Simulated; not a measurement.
# Counting the atoms in a cell of BeCl₂

BeCl₂, orthorhombic, space group Ibam (No. 72), a = 5.646 Å, b = 10.504 Å and c = 5.197 Å. The picture shows the structure after relaxing cell and atoms with PBEsol.

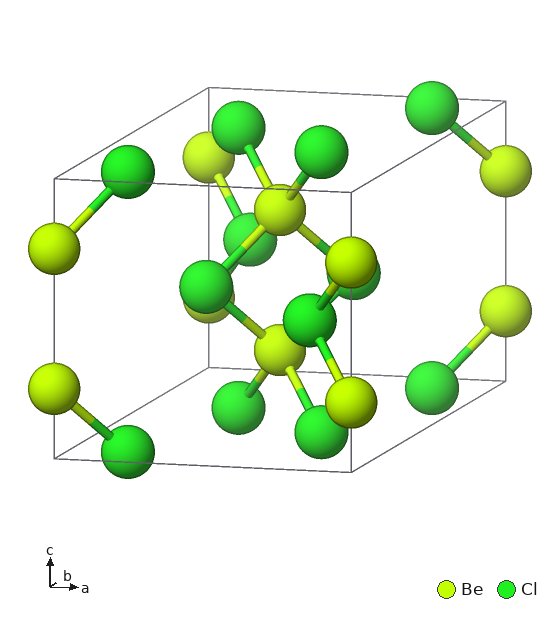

An atom on a face belongs half to this cell, one on an edge a quarter and one at a corner an eighth, since the neighbouring cells share it. That gives:

| element | place | drawn | share of each | atoms |
| --- | --- | --- | --- | --- |
| Be | on an edge | 8 | 1/4 | 2 |
| Be | inside | 2 | 1 | 2 |
| Cl | on a face | 8 | 1/2 | 4 |
| Cl | inside | 4 | 1 | 4 |

So the cell holds 4 Be and 8 Cl, which is four formula units of BeCl₂.

Its volume is 308.18 Å³ and the atoms in it weigh 319.65 u, so the density is 319.65 × 1.6605 / 308.18 = 1.72 g/cm³.

The run says nothing on whether this crystal structure is the stable one.

The run (cell relaxation, PBEsol, BeCl2, 6 atoms, k-mesh 7×7×7, cutoff 420 eV) took 15 s on 4 threads of Arm Neoverse V1, shared host.
